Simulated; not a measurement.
# Relaxation around a K vacancy in KTaO₃

A K vacancy in KTaO₃, a crystal with space group Pm3̄m: charge state +1, in a supercell of 39 atoms. The atoms were relaxed with LDA.

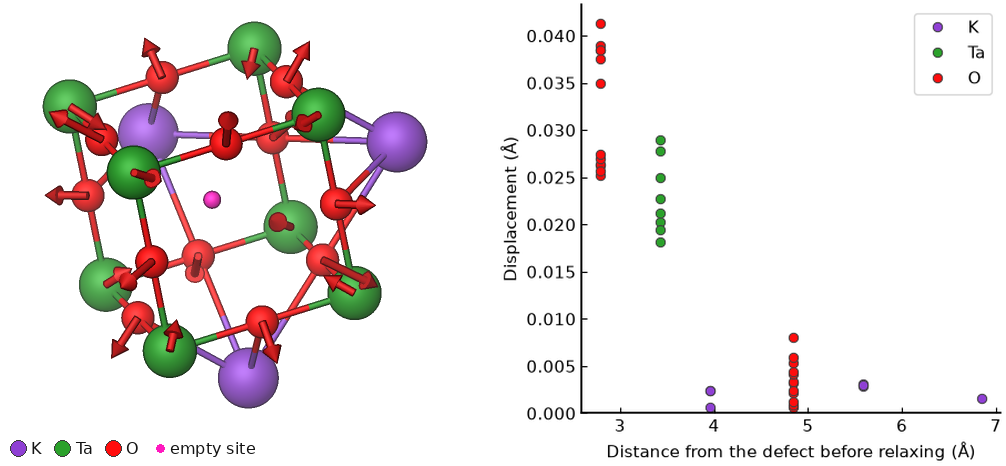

Left: the surroundings of the defect before relaxing, with arrows 36 times as long as the displacements. Right: how far each atom moves.

The nearest neighbours of the empty site are twelve O. Their distance from it grows from 2.79 to 2.83 Å on average. The largest displacement is 0.04 Å; beyond 4.0 Å, half the shortest distance between a defect and its periodic image, no atom moves by more than 0.01 Å.

Run time: 2.3 min on 2 threads of Arm Neoverse N1, shared host (relaxation of atoms, LDA, K7Ta8O24, 39 atoms, charge +1, k-mesh 1×1×1, cutoff 420 eV).
